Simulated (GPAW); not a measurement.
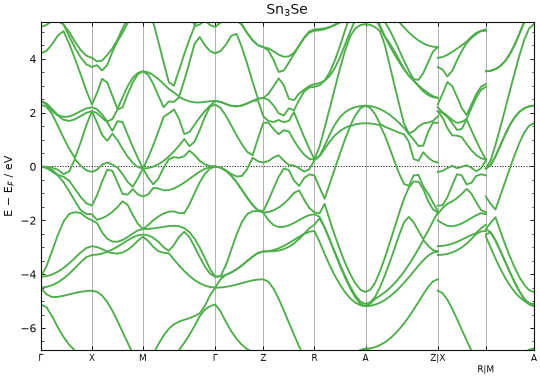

Band structure. Energies are counted from the Fermi level.

> What lattice type does the k path imply?

A primitive tetragonal lattice: the path Γ–X–M–Γ–Z–R–A–Z|X–R|M–A runs through the special points of its Brillouin zone.

System: Sn3Se, space group P4/mmm (No. 123), 4 atoms in the cell.

Space group P4/mmm (No. 123). a = 4.647 Å, b = 4.647 Å, c = 4.937 Å, α = 90.00°, β = 90.00°, γ = 90.00°
```tsv
atom	site	symmetry	x	y	z
Sn	1c	4/mmm	0.5000	0.5000	0.0000
Sn	2e	mmm.	0.5000	0.0000	0.5000
Se	1a	4/mmm	0.0000	0.0000	0.0000
```

Computed with GPAW 26.7.0: PBEsol, PAW data sets generated in the run's folder for this functional, no spin polarisation, no spin-orbit coupling, 5×5×5 k mesh, 600 eV cutoff, Fermi-Dirac smearing of 0.05 eV.

> Is there a gap at the Fermi level?

A metal: bands cross the Fermi level along this path.

> Which levels at A lie nearest to the Fermi level?

At A the nearest levels lie 4.66 eV below and 1.60 eV above the Fermi level.

Spin-orbit coupling is left out, which matters for Sn and Se. The cell is under a strain of −2 % (tetragonal). The cell comes from a database of computed structures, and whether it is the stable form of this composition wasn't checked. Bands are joined in order of energy, so crossings between the computed points show as kinks or gaps.

Run time: the PBEsol band structure behind this (4 atoms in its input) took 4.8 min of wall time on one thread of Arm Neoverse V1. The host was shared with other jobs.
